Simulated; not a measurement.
# Al2Cu: the cost of one run

Program: an electronic-structure code. Level of theory: DFT PBEsol, scalar-relativistic, plane waves, PAW. These are calculated values, not measurements.

1 further run of the same task is left out (it didn't finish).

### Step 1. Starting point

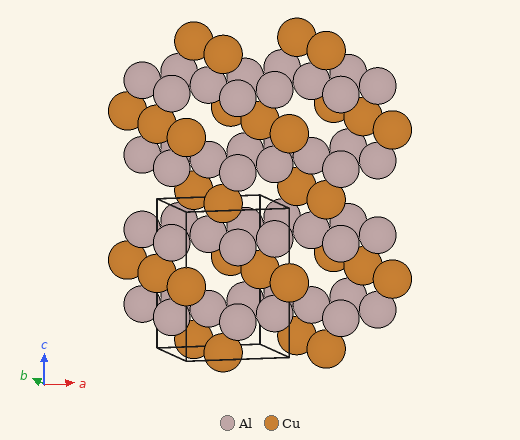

Start, viewed slightly off an axis; aluminium light grey, copper orange. 2×2×2 cells are drawn. Atoms on the faces are drawn again on the opposite ones. The cell drawn here is the conventional one.

Structure file:

```cif
data_structure
_symmetry_space_group_name_H-M 'P 1'
_symmetry_Int_Tables_number 1
_cell_length_a 4.0464
_cell_length_b 4.0464
_cell_length_c 4.0464
_cell_angle_alpha 119.766
_cell_angle_beta 119.766
_cell_angle_gamma 90.405
_cell_volume 47.01
loop_
_atom_site_label
_atom_site_type_symbol
_atom_site_fract_x
_atom_site_fract_y
_atom_site_fract_z
_atom_site_occupancy
Al1 Al 0.75000 0.25000 0.50000 1
Al2 Al 0.25000 0.75000 0.50000 1
Cu1 Cu 0.50000 0.50000 0.00000 1
```

The structure comes from the Materials Project (structure only).

### Step 2. A change within a subgroup

What differs from the listed cell: strain xx, yy, zz, yz, xz, xy = +1.2, +1.2, +2.7, +0.0, +0.0, +0.0 %; atoms moved by 0.03 Å root mean square, at most 0.04 Å.

The input, input.yaml:

```yaml
crystal:
  lattice:
    - [-2.0542751791, 2.0542751791, 2.9274748083]
    - [2.0542751791, -2.0542751791, 2.9274748083]
    - [2.0542751791, 2.0542751791, -2.9274748083]
  atoms:
    - { symbol: Al, position: [0.7462798134, 0.2462798134, 0.5] }
    - { symbol: Al, position: [0.2462798134, 0.7462798134, 0.5] }
    - { symbol: Cu, position: [0.5074403732, 0.5074403732, 0.0] }
basis:
  ecutwfc: 420
kpoints:
  mp_grid: { grid: [12, 12, 12] }
hamiltonian:
  xc: pbesol
scf:
  occupations: { method: gaussian, width: 0.1 }
output:
  forces: true
  stress: true
  eigenvalues: true
```

Command:

```bash
dft run input.yaml --threads 1 --pin off --max-ram 1331MiB --backend cpu --events-out ev --progress --plain --runs-dir out
```

Q: Estimate wall time and peak memory on 1 thread of an x86-64 CPU, shared host.

About 22 s, with a peak of 0.46 GiB.
